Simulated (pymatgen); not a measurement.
# CrAgS₂: X-ray powder diffraction

CrAgS₂ is trigonal, space group R3m (No. 160). The X-ray powder pattern was calculated from the crystal structure from 0° to 55° for Cu Kα radiation (1.5418 Å) (kinematic theory, neutral, spherical atoms, the atoms at rest). Lines under 0.5 % of the strongest are left out.

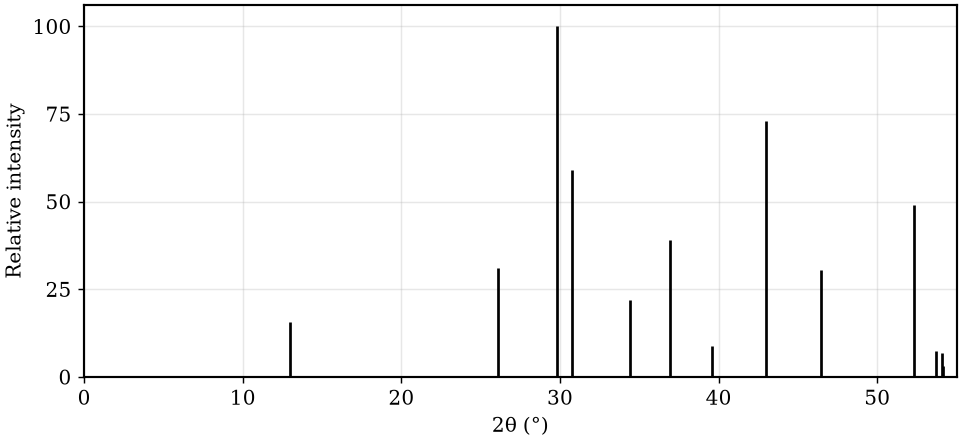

**(110) stands at 52.32° and (006) at 26.11°. What are a and c of this trigonal cell?** (110) gives a = d√(4(h² + hk + k²)/3) = 1.749 × 2.000 = 3.50 Å; (006) gives c = 6d = 6 × 3.413 = 20.48 Å.

**Where would the line at 36.91° stand with Co Kα radiation (1.79026 Å)?** The spacing stays at 2.435 Å, so sin θ = 1.79026 / (2 × 2.435) = 0.3676 and 2θ = 43.1°.

**What d belongs to the highest line, at 2θ = 29.82°?** d = λ / (2 sin θ) = 1.5418 / (2 × sin 14.910°) = 2.996 Å; the planes are (101).

Cost of the run (pymatgen, X-ray powder pattern, CrAgS2): 1.3 s of wall time on 1 thread of Arm Neoverse V2, shared host.
